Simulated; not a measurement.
## Run report: Ni₂Si, single-point calculation

The run: single-point calculation of Ni₂Si (P6₃/mmc, 6 atoms in the cell). Method and program: DFT PBEsol, scalar-relativistic, plane waves, PAW, no spin polarisation.

The structure derives from an entry of the Crystallography Open Database. It belongs to a series of runs on one base structure; here: the database's cell and atoms. Figures and captions count atoms from 1; the log counts them from 0 in places.

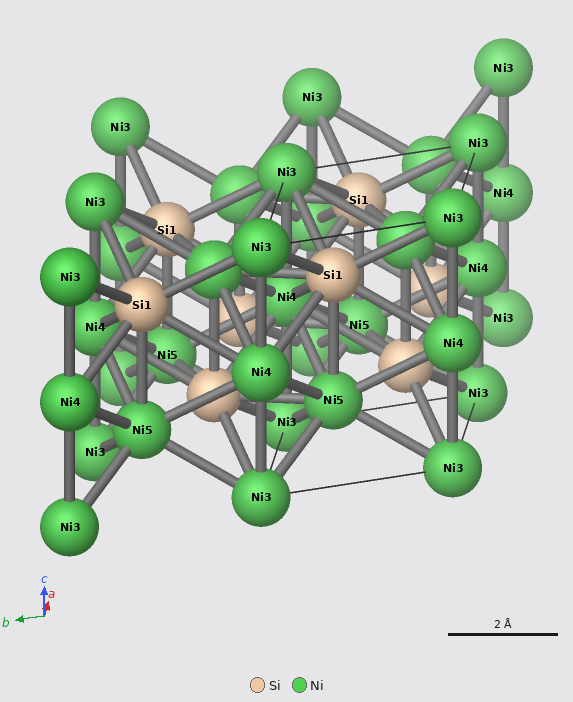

**Figure 1.** The input geometry (ball-and-stick view of the cell of the calculation, repeated 2 × 2 × 1, seen at an oblique angle; atoms are numbered from 1 in the order of the input). An atom can appear more than once, as a periodic image.

The input:
```yaml
crystal:
  lattice:
    - [3.836, 0.0, 0.0]
    - [-1.918, 3.3220734489, 0.0]
    - [0.0, 0.0, 4.948]
  atoms:
    - { symbol: Si, position: [0.3333333333, 0.6666666667, 0.75] }
    - { symbol: Si, position: [0.6666666667, 0.3333333333, 0.25] }
    - { symbol: Ni, position: [0.0, 0.0, 0.0] }
    - { symbol: Ni, position: [0.0, 0.0, 0.5] }
    - { symbol: Ni, position: [0.3333333333, 0.6666666667, 0.25] }
    - { symbol: Ni, position: [0.6666666667, 0.3333333333, 0.75] }
basis:
  ecutwfc: 420
kpoints:
  mp_grid: { grid: [12, 12, 8] }
hamiltonian:
  xc: pbesol
scf:
  occupations: { method: gaussian, width: 0.1 }
output:
  forces: true
  stress: true
  eigenvalues: true
  populations: true
```

Hardware: 2 threads of Intel Xeon (Granite Rapids), 32 GiB of memory available, shared host.

Launch command:
```bash
dft run input.yaml --threads 2 --pin off --max-ram 5120MiB --backend cpu --events-out ev --progress --plain --runs-dir out
```

What the program printed:
```
Engine: dft, x86_64-unknown-linux-gnu
Pseudopotentials: kind: paw
Pseudopotential: Si, paw, valence charge 4, recommended cutoff 420 eV (normal), Si.paw
Pseudopotential: Ni, paw, valence charge 18, recommended cutoff 420 eV (normal), Ni.paw
Functional definition: PBEsol
  exchange = pbesol_x
  correlation = pbesol_c
Crystal: 6 atoms, lattice volume = 63.055 Å³
Basis set: ecut = 420 eV, 1229 PW (Γ), exchange–correlation on 54×54×72 points (8 copies of the dense FFT grid, shifted against one another)
Bands: 48, of which v1, the nominal top of the filled ones, is band 40 counted from 1 (39 counted from 0)
Symmetry: 24 space group operations
Space group: P63/mmc (ITA 194), of the structure as read, at distance tolerance 4.0e-5 Å
k-points: 95 of 1152
Non-local potential: Si, projectors of the file, l = 0: 2, l = 1: 2, l = 2: 2
Non-local potential: Ni, projectors of the file, l = 0: 3, l = 1: 2, l = 2: 3, l = 3: 1
PAW form: soft (Blöchl's): semilocal exchange-correlation on the pseudo side does not see the compensation charge
PAW frozen core: Si, regenerated for the run's functional, and the local potential with it (the file was generated under x = pbe(κ = 0.804, μ = 0.2195149727645171), c = pbe(β = 0.06672455060314922))
PAW frozen core: Ni, regenerated for the run's functional, and the local potential with it (the file was generated under x = pbe(κ = 0.804, μ = 0.2195149727645171), c = pbe(β = 0.06672455060314922))
PAW one-centre angular grid: Si, 110 points (default); XC on 64 Gauss nodes
PAW one-centre angular grid: Ni, 590 points (default); XC on 64 Gauss nodes
Initial density: superposition of atomic densities (neutral atoms: chi_scale 0, normalization atom), corrected by the library's trained network
Initial wavefunctions: pseudopotential atomic-orbital guess
Functional: x = pbesol(κ = 0.804, μ = 0.12345679012345678), c = pbesol(β = 0.046)
SCF iter   1: F=—  HF=-24466.367133 eV  |F-HF|=—  |Δ(HF+E_count)|=         —  Δρ=2.16e-2  dr2=1.56e-1  ethr=1.77e-3  ⟨swp⟩=5.7  Hψ=16614  notcnv=0  defer=3
preconditioner: auto → Kerker (q_TF=auto, 2.839 Å⁻¹)  [metal: Δε(μ)=0.009 eV  Ē_g=7.462 eV  σ=0.100 eV  W_gap=0.05  n_scr=22 (ndim 8)  ℏωp=32.4 eV  f_vac=0.000  D(μ)=3.57/eV (n_scr^D=34)]
SCF iter   2: F=—  HF=-24466.342522 eV  |F-HF|=—  |Δ(HF+E_count)|=   2.46e-2  Δρ=4.90e-3  dr2=8.66e-3  ethr=1.95e-4  ⟨swp⟩=2.4  Hψ=8104  notcnv=0  defer=214
SCF iter   3: F=—  HF=-24466.341190 eV  |F-HF|=—  |Δ(HF+E_count)|=   1.33e-3  Δρ=1.66e-3  dr2=1.19e-3  ethr=1.08e-5  ⟨swp⟩=1.6  Hψ=4772  notcnv=0  defer=214
SCF iter   4: F=—  HF=-24466.340881 eV  |F-HF|=—  |Δ(HF+E_count)|=   3.08e-4  Δρ=3.99e-4  dr2=8.86e-5  ethr=1.48e-6  ⟨swp⟩=2.0  Hψ=6480  notcnv=0  defer=214
SCF iter   5: F=—  HF=-24466.340881 eV  |F-HF|=—  |Δ(HF+E_count)|=   4.71e-7  Δρ=1.05e-4  dr2=8.57e-6  ethr=1.11e-7  ⟨swp⟩=2.0  Hψ=5637  notcnv=0  defer=214
SCF iter   6: F=—  HF=-24466.340879 eV  |F-HF|=—  |Δ(HF+E_count)|=   1.79e-6  Δρ=2.35e-5  dr2=2.17e-7  ethr=1.07e-8  ⟨swp⟩=2.1  Hψ=6491  notcnv=0  defer=214
SCF iter   7: F=-24466.340879 eV  HF=-24466.340879 eV  |F-HF|=7.65e-8  |Δ(HF+E_count)|=   7.75e-8  Δρ=1.30e-5  dr2=6.97e-8  ethr=1.25e-10  ⟨swp⟩=9.1  Hψ=20666  notcnv=0
SCF 1 converged in 7 iterations: F = -24466.340879 eV  dr2 = 6.97e-8
  greatest PAW one-centre occupation: 1.001 electrons in one spin orbital (limit 2), on the Ni atom at site 5 (counted from 0), in its partial waves of l = 1
```

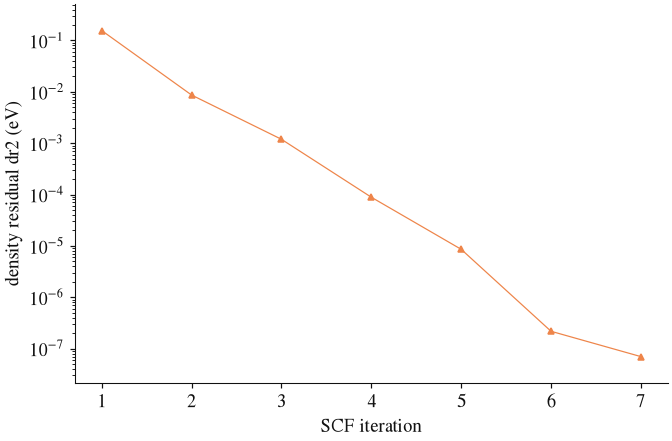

**Figure 2.** Convergence of the self-consistent field: density residual dr2 against the SCF iteration. The residual falls at every step.

```
SCF converged after 7 iterations
Free energy (F): -24466.340879 eV
Harris-Foulkes:  -24466.340879 eV  (|F-HF|=7.65e-8)
Internal energy: -24466.323555 eV  (E = F + TS)
E sigma→0 (E₀):  -24466.332217 eV
Entropy (-TS):   -0.017324 eV (-2.887 meV/atom)
Fermi energy:    17.876736 eV
--- Per-component energies (eV) ---
  E_band       = -1091.763159
  E_kinetic    = 1234.860468
  E_local      = -15708.381176  (includes V_loc(G=0)·N_el)
  E_nonlocal   = 2601.423786
  E_hartree    = 6717.735410
  E_xc         = -456.145012
  E_vxc        = -542.788209  (∫ρ·V_xc dr)
  E_paw        = -7384.774416  (= ΣΔE_a)
  E_vpaw       = -2112.345700  (= ΣTr[D̂ρ^β])
  E_aug_tail   = 0.001941  (compensation charges beyond the density's cutoff)
  E_ewald      = -11471.896832
  E_core_change = 0.852277  (= ΣΔE_core)
  E_smearing   = -0.017324  (= −TS)
  E_closure    = 0.000000  (closes the sum)
  Σ components = -24466.340879   (vs F -24466.340879, Δ=0.00e0)
--- Forces (eV/Å), atoms counted from 1 ---
  atom   1  Si     0.00000000     0.00000000     0.00000000
  atom   2  Si     0.00000000    -0.00000000     0.00000000
  atom   3  Ni    -0.00000000    -0.00000000     0.00000000
  atom   4  Ni     0.00000000    -0.00000000     0.00000000
  atom   5  Ni     0.00000000     0.00000000     0.00000000
  atom   6  Ni     0.00000000     0.00000000     0.00000000
  max |Σ_I F_I| component: 4.63e-17 eV/Å
--- Stress (GPa, compression-positive) ---
        4.404100      -0.000000       0.000000
       -0.000000       4.404100       0.000000
        0.000000       0.000000      -0.171561
  P = ⅓ Tr σ = 2.8789 GPa (28.789 kbar)
--- Band table (eV; the first three rows and the last of 95) ---
  k-point 0: bands = ["-85.4280", "-85.4269", "-85.1795", "-85.1676", "-46.0557", "-46.0557", "-46.0510", "-46.0510", "-45.8893", "-45.8862", "-45.8193", "-45.7197", "-45.7197", "-45.7141", "-45.7141", "-45.6884", "4.9470", "9.4223", "11.1195", "12.5720", "12.5720", "13.7487", "13.7487", "13.8292", "13.9350", "13.9350", "14.5007", "14.5007", "15.7793", "15.7793", "15.9617", "16.4164", "16.4164", "16.4594", "16.4594", "16.5485", "17.2380", "17.2380", "17.9742", "20.7109", "20.7109", "20.7649", "20.8727", "20.8727", "21.2252", "22.1952", "22.1952", "23.7098"]
  k-point 1: bands = ["-85.4279", "-85.4269", "-85.1790", "-85.1681", "-46.0555", "-46.0555", "-46.0512", "-46.0512", "-45.8894", "-45.8864", "-45.8141", "-45.7195", "-45.7195", "-45.7143", "-45.7143", "-45.6933", "5.0418", "8.9324", "11.5514", "12.5928", "12.5928", "13.5719", "13.5719", "13.8438", "14.0879", "14.0879", "14.4950", "14.4950", "15.8415", "15.8415", "15.9310", "16.4144", "16.4144", "16.4588", "16.4588", "16.5898", "17.1876", "17.1876", "18.1110", "20.7675", "20.8118", "20.8118", "20.8958", "20.8958", "21.0636", "22.0898", "22.0898", "23.8805"]
  k-point 2: bands = ["-85.4278", "-85.4270", "-85.1778", "-85.1694", "-46.0550", "-46.0550", "-46.0517", "-46.0517", "-45.8894", "-45.8869", "-45.7997", "-45.7189", "-45.7189", "-45.7149", "-45.7149", "-45.7074", "5.3242", "8.0598", "12.2618", "12.6557", "12.6557", "13.3292", "13.3292", "13.8464", "14.2602", "14.2602", "14.4825", "14.4825", "15.8778", "16.0111", "16.0111", "16.4108", "16.4108", "16.4577", "16.4577", "16.5569", "17.0434", "17.0434", "18.6496", "20.7394", "20.8124", "20.9676", "20.9676", "21.1108", "21.1108", "21.8398", "21.8398", "24.1184"]
  k-point 94: bands = ["-85.4270", "-85.4270", "-85.1739", "-85.1739", "-46.0565", "-46.0565", "-46.0542", "-46.0542", "-45.8924", "-45.8924", "-45.7515", "-45.7515", "-45.7208", "-45.7208", "-45.7085", "-45.7085", "8.9152", "8.9152", "10.9903", "10.9903", "11.7862", "11.7862", "13.8145", "13.8145", "14.5722", "14.5722", "14.8844", "14.8844", "15.2485", "15.2485", "15.5023", "15.5023", "16.1444", "16.1444", "16.4563", "16.4563", "16.5141", "16.5141", "16.6855", "16.6855", "17.6697", "17.6697", "23.4125", "23.4125", "23.9930", "23.9930", "25.8949", "25.8949"]
--- Löwdin populations: 6 sites ---
  site symbol       q [e]
     0     Si      4.4154
     1     Si      4.4154
     2     Ni     17.5492
     3     Ni     17.5492
     4     Ni     17.5900
     5     Ni     17.5900
  spilling = 0.011135 (of n_electrons = 80.000000)
```

File populations.tsv:
```
# site	symbol	l	j	q
# orbitals = lowdin
# n_electrons = 80.000000
# spilling = 0.011135
0	Si	0_3S	-	1.343532
0	Si	1_3P	-	3.071876
1	Si	0_3S	-	1.343532
1	Si	1_3P	-	3.071876
2	Ni	0_3S	-	1.992170
2	Ni	0_4S	-	0.618870
2	Ni	1_3P	-	5.997063
2	Ni	2_3D	-	8.941130
3	Ni	0_3S	-	1.992170
3	Ni	0_4S	-	0.618870
3	Ni	1_3P	-	5.997063
3	Ni	2_3D	-	8.941130
4	Ni	0_3S	-	1.986724
4	Ni	0_4S	-	0.624790
4	Ni	1_3P	-	5.992907
4	Ni	2_3D	-	8.985542
5	Ni	0_3S	-	1.986724
5	Ni	0_4S	-	0.624790
5	Ni	1_3P	-	5.992907
5	Ni	2_3D	-	8.985542
```

Results in brief:

```csv
quantity,value
outcome,converged
space group (tolerance 0.01 Å),P6₃/mmc (194)
electrons treated,80
free energy,−24466.3409 eV
Fermi energy,17.877 eV
gap on the k-point mesh,none (metallic)
pressure,2.88 GPa
largest force (length of the vector),under 0.001 eV/Å
wall time,4.7 s (CPU time 9.1 s)
peak memory,0.56 GiB
```

Remarks:

The run has no spin polarisation, so a magnetic state may lie lower.
